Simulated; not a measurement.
**SiO₂ (triplet): correlated methods under varied settings at a displaced geometry (v1)**

Aim: run SiO₂ (triplet) at one geometry under a spread of methods and options, and see what each costs and gives.

The runs use an electronic-structure code, Gaussian basis; the settings change from run to run.

22 further runs of the same task are left out: 12 that didn't finish, 10 set aside as unsound or not needed. Runs told in other sessions of the task aren't counted.

## Step 1: What is computed

The geometry is a PBE0/def2-TZVP stationary point (not a proven minimum) with its atoms shifted at random (size 0.040 Å).

3 atoms, charge 0, spin multiplicity 3.

Atoms are counted from 1 here; the program's logs count them from 0.

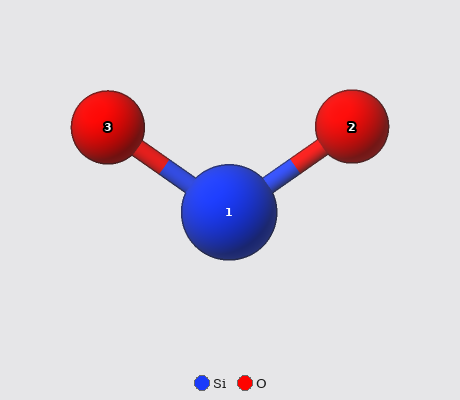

The structure; silicon blue, oxygen red; atoms are numbered from 1 in the order of the file.

## Step 2: BCCD(T) on UHF/cc-pVDZ

Contents of in.yaml:

```yaml
crystal:
  periodic: [false, false, false]
  atoms:
    - {symbol: Si, position_ang: [-0.012328, -0.478417, 0.017287]}
    - {symbol: O, position_ang: [-0.013161, 0.390254, -1.300409]}
    - {symbol: O, position_ang: [0.034803, 0.449564, 1.270064]}
basis:
  gaussian: {orbitals: cc-pVDZ}
magnetization: {spin_polarized: true, initial_magnetization: 2}
correlation: {method: bccd_t, electrons: valence, diis_vectors: 1}
accuracy: high
scf: {lower_state_search: light}
```

Started as:

```console
$ dft run in.yaml --threads 1 --pin off --events-out ev --progress --plain --max-ram 2393MiB
```

The program printed (excerpt; [...] marks lines left out):

```text
Functional definition: HF
  name "HF"
  cite "Fock, Z. Phys. 61, 126 (1930) doi:10.1007/BF01340294"
  parent pbe
[...]
916 factors; integrals over basis functions are off by at most 3.2e-9 eV
[...]
mean field -11934.73192027 eV, -438.5933084180 hartree, gradient 1.5e-8 eV, S^2 2.028778; 14 other end points of the search recorded, 0 dependent functions left out
determinant -11934.73192027 eV, -438.5933084180 hartree, with singles and doubles -11946.08629782 eV, -439.0105740967 hartree
determinant -11934.03375174 eV, -438.5676511980 hartree, with singles and doubles -11945.31942240 eV, -438.9823919450 hartree
determinant -11933.99279648 eV, -438.5661461197 hartree, with singles and doubles -11945.55839053 eV, -438.9911738617 hartree
determinant -11932.82680375 eV, -438.5232966771 hartree, with singles and doubles -11943.11544799 eV, -438.9013973794 hartree
determinant -11932.44803872 eV, -438.5093773192 hartree, with singles and doubles -11944.07135203 eV, -438.9365262049 hartree
determinant -11931.30722160 eV, -438.4674530631 hartree, with singles and doubles -11943.44072093 eV, -438.9133509393 hartree
determinant -11934.73192027 eV, -438.5933084180 hartree, with singles and doubles -11946.11349329 eV, -439.0115735118 hartree
determinant -11933.99279648 eV, -438.5661461197 hartree, with singles and doubles -11945.58146251 eV, -438.9920217413 hartree
7 core orbitals not correlated: weight in the atoms' cores, before any rotation towards them, 1.000 or more for the frozen orbitals, at most 0.000 for the correlated occupied ones
reference -11934.73192027 eV, -438.5933084180 hartree; 9, 7 occupied and 30, 32 virtual orbitals, 916 factors
second order -10.04628110 eV of doubles, -0.00000000 eV of singles
cycle   1  -11.15861291 eV  change    2.2e-1 eV  update   8.2e-2
[...]
cycle 132  -11.26694726 eV  change   4.8e-11 eV  update   1.0e-9
perturbative correction -0.56890338 eV, -0.0209068138 hartree
Total energy: -11946.56777092 eV, -439.0282679067 hartree
```

Run time: 24 s. Hardware: 1 thread of Arm Neoverse V2, shared host.

From the report: ⟨S²⟩ of the determinant 2.029 (pure triplet: 2.00); correlation -11.8359 eV; largest double amplitude 0.09.

## Step 3: CASSCF(8,5)/cc-pVDZ

Contents of in.yaml:

```yaml
crystal:
  periodic: [false, false, false]
  atoms:
    - {symbol: Si, position_ang: [-0.012328, -0.478417, 0.017287]}
    - {symbol: O, position_ang: [-0.013161, 0.390254, -1.300409]}
    - {symbol: O, position_ang: [0.034803, 0.449564, 1.270064]}
basis:
  gaussian: {orbitals: cc-pVDZ}
magnetization: {spin_polarized: false, initial_magnetization: 2}
correlation: {active_space: {window: {electrons: 8, orbitals: 5}}}
```

Launched as before.

The program printed:

```text
Functional definition: HF
  name "HF"
  cite "Fock, Z. Phys. 61, 126 (1930) doi:10.1007/BF01340294"
  parent pbe
  exchange = exact_x
  correlation = 0
443 factors; integrals over basis functions are off by at most 3.6e-4 eV
mean field evaluation 1: about -11930.2472 eV, gradient 3.3e1 eV
mean field evaluation 2: about -11930.2937 eV, gradient 3.3e1 eV
mean field evaluation 4: about -11933.3478 eV, gradient 3.4e0 eV
mean field evaluation 8: about -11934.0195 eV, gradient 2.1e0 eV
mean field evaluation 16: about -11934.0358 eV, gradient 3.1e0 eV
mean field evaluation 32: about -11933.9980 eV, gradient 2.5e0 eV
mean field evaluation 64: about -11933.8539 eV, gradient 5.2e0 eV
mean field evaluation 96: about -11934.0553 eV, gradient 1.5e0 eV
mean field -11934.41329480 eV, -438.5815991480 hartree, gradient 1.9e-6 eV, S^2 2.000000; 10 other end points of the search recorded, 0 dependent functions left out
reference -11934.41329480 eV, -438.5815991480 hartree; 16, 14 occupied and 30, 32 virtual orbitals, 443 factors
state -11934.49706699 eV, -438.5846777193 hartree
Total energy: -11934.49706699 eV, -438.5846777193 hartree
```

It took 2.9 s on 1 thread of Arm Neoverse V2, shared host.

From the report: 25 determinants; active occupations 2.00, 1.98, 1.98, 1.02, 1.02.

## Step 4: HF (UHF)/STO-3G

Contents of in.yaml:

```yaml
crystal:
  periodic: [false, false, false]
  atoms:
    - {symbol: Si, position_ang: [-0.012328, -0.478417, 0.017287]}
    - {symbol: O, position_ang: [-0.013161, 0.390254, -1.300409]}
    - {symbol: O, position_ang: [0.034803, 0.449564, 1.270064]}
basis:
  gaussian: {orbitals: STO-3G}
magnetization: {spin_polarized: true, initial_magnetization: 2}
hamiltonian: {xc: hf}
accuracy: high
output: {forces: true, orbitals: {seedname: orbitals}}
```

Launched as before.

The program printed (excerpt; [...] marks lines left out):

```text
Functional definition: HF
  name "HF"
  cite "Fock, Z. Phys. 61, 126 (1930) doi:10.1007/BF01340294"
  parent pbe
[...]
336 factors; integrals over basis functions are off by at most 1.7e-8 eV
[...]
mean field -11788.61854113 eV, -433.2237407738 hartree, gradient 7.8e-8 eV, S^2 2.020229; 3 other end points of the search recorded, 0 dependent functions left out
[...]
reference -11788.61854113 eV, -433.2237407738 hartree; 16, 14 occupied and 3, 5 virtual orbitals, 336 factors
Total energy: -11788.61854113 eV, -433.2237407738 hartree
Atom 0 at    -0.012328    -0.478417     0.017287 Å, force    -0.200749    -7.303507    -0.431087 eV/Å
Atom 1 at    -0.013161     0.390254    -1.300409 Å, force     0.033550     3.334174    -3.021760 eV/Å
Atom 2 at     0.034803     0.449564     1.270064 Å, force     0.167199     3.969333     3.452847 eV/Å
Dipole moment:    -0.001357    -0.053343     0.002898 e Å
```

Run time: 0.3 s. Hardware: 1 thread of Arm Neoverse V2, shared host.

From the report: ⟨S²⟩ of the determinant 2.020 (pure triplet: 2.00).

## Step 5: NEVPT4(SD)(6,7)/STO-3G

Contents of in.yaml:

```yaml
crystal:
  periodic: [false, false, false]
  atoms:
    - {symbol: Si, position_ang: [-0.012328, -0.478417, 0.017287]}
    - {symbol: O, position_ang: [-0.013161, 0.390254, -1.300409]}
    - {symbol: O, position_ang: [0.034803, 0.449564, 1.270064]}
basis:
  gaussian: {orbitals: STO-3G}
magnetization: {spin_polarized: false, initial_magnetization: 2}
correlation: {method: fic_nevpt4_sd, electrons: all, active_space: {window: {electrons: 6, orbitals: 7}, states: [{multiplicity: 3, weights: [1, 1]}]}}
accuracy: high
```

Launched as before.

The program printed (excerpt; [...] marks lines left out):

```text
Functional definition: HF
  name "HF"
  cite "Fock, Z. Phys. 61, 126 (1930) doi:10.1007/BF01340294"
  parent pbe
[...]
336 factors; integrals over basis functions are off by at most 1.7e-8 eV
[...]
mean field -11788.50039244 eV, -433.2193988896 hartree, gradient 7.7e-8 eV, S^2 2.000000; 5 other end points of the search recorded, 0 dependent functions left out
reference -11788.50039244 eV, -433.2193988896 hartree; 16, 14 occupied and 3, 5 virtual orbitals, 336 factors
state -11789.50823269 eV, -433.2564363357 hartree
state -11788.40729631 eV, -433.2159776700 hartree
state -11789.50823269 eV, -433.2564363357 hartree; corrected -11791.27070614 eV, -433.3212060403 hartree
state -11788.40729631 eV, -433.2159776700 hartree; corrected -11790.16353612 eV, -433.2805182925 hartree
state -11789.50537380 eV, -433.2563312734 hartree
state -11788.31821939 eV, -433.2127041535 hartree
state -11789.50537380 eV, -433.2563312734 hartree; corrected -11791.28580889 eV, -433.3217610563 hartree
state -11788.31821939 eV, -433.2127041535 hartree; corrected -11790.05280084 eV, -433.2764488460 hartree
state -11789.50823269 eV, -433.2564363357 hartree; corrected -11791.27070614 eV, -433.3212060403 hartree
state -11788.40729631 eV, -433.2159776700 hartree; corrected -11790.16353612 eV, -433.2805182925 hartree
Total energy: -11790.71712113 eV, -433.3008621664 hartree
```

It took 3.9 s on 1 thread of Arm Neoverse V2, shared host.

From the report: 625 determinants; active occupations (of the averaged states) 1.97, 1.49, 1.48, 1.00, 0.03, 0.02, 0.01.

## Step 6: BCCD(T) on ROHF/cc-pVDZ

Contents of in.yaml:

```yaml
crystal:
  periodic: [false, false, false]
  atoms:
    - {symbol: Si, position_ang: [-0.012328, -0.478417, 0.017287]}
    - {symbol: O, position_ang: [-0.013161, 0.390254, -1.300409]}
    - {symbol: O, position_ang: [0.034803, 0.449564, 1.270064]}
basis:
  gaussian: {orbitals: cc-pVDZ}
magnetization: {spin_polarized: false, initial_magnetization: 2}
correlation: {method: bccd_t, electrons: outside_noble_gas}
accuracy: high
output: {forces: true}
```

The command is unchanged.

The program printed (excerpt; [...] marks lines left out):

```text
Functional definition: HF
  name "HF"
  cite "Fock, Z. Phys. 61, 126 (1930) doi:10.1007/BF01340294"
  parent pbe
[...]
916 factors; integrals over basis functions are off by at most 3.2e-9 eV
[...]
mean field -11934.41350250 eV, -438.5816067810 hartree, gradient 1.9e-8 eV, S^2 2.000000; 14 other end points of the search recorded, 0 dependent functions left out
[...]
determinant -11934.41350250 eV, -438.5816067810 hartree, with singles and doubles -11946.06131272 eV, -439.0096559114 hartree
determinant -11934.07938477 eV, -438.5693281807 hartree, with singles and doubles -11945.90842901 eV, -439.0040375385 hartree
determinant -11934.07171479 eV, -438.5690463141 hartree, with singles and doubles -11945.95288573 eV, -439.0056712931 hartree
determinant -11933.67426150 eV, -438.5544401752 hartree, with singles and doubles -11945.39188472 eV, -438.9850548862 hartree
[...]
7 core orbitals not correlated: weight in the atoms' cores, before any rotation towards them, 1.000 or more for the frozen orbitals, at most 0.000 for the correlated occupied ones
reference -11934.07938477 eV, -438.5693281807 hartree; 9, 7 occupied and 30, 32 virtual orbitals, 916 factors
second order -11.21829740 eV of doubles, -0.15811419 eV of singles
cycle   1  -11.68371718 eV  change    2.5e-1 eV  update   1.1e-1
[...]
cycle  42  -11.91825896 eV  change    1.4e-9 eV  update   1.7e-9
perturbative correction -0.56915686 eV, -0.0209161289 hartree
[...]
Total energy: -11946.56680059 eV, -439.0282322478 hartree
Atom 0 at    -0.012328    -0.478417     0.017287 Å, force    -0.082455    -2.911055    -0.306982 eV/Å
Atom 1 at    -0.013161     0.390254    -1.300409 Å, force    -0.006268     1.257459    -2.187922 eV/Å
Atom 2 at     0.034803     0.449564     1.270064 Å, force     0.088723     1.653596     2.494905 eV/Å
Dipole moment:    -0.012143    -0.452409    -0.010512 e Å
```

Wall time 39 s (1 thread of Arm Neoverse V2, shared host); peak memory 0.33 GiB.

From the report: correlation -12.4874 eV; largest double amplitude 0.09.

## Step 7: The runs in one table

```csv
level,correlated,functions,energy (eV),time
BCCD(T) on UHF/cc-pVDZ,valence,46,-11946.5678,24 s
"CASSCF(8,5)/cc-pVDZ",,46,-11934.4971,2.9 s
HF (UHF)/STO-3G,,19,-11788.6185,0.3 s
"NEVPT4(SD)(6,7)/STO-3G (mean of several states)",all,19,-11790.7171,3.9 s
BCCD(T) on ROHF/cc-pVDZ,outside noble gas,46,-11946.5668,39 s
```

## Step 8: Outcome

```
quantity                          value
    runs                              5
quickest         HF (UHF)/STO-3G, 0.3 s
 slowest  BCCD(T) on ROHF/cc-pVDZ, 39 s
```

Total energies in different bases, with other cores or another treatment of relativity can't be set against each other. BCCD(T) on ROHF/cc-pVDZ took 128 times as long as HF (UHF)/STO-3G; the jobs differ in more than the method.
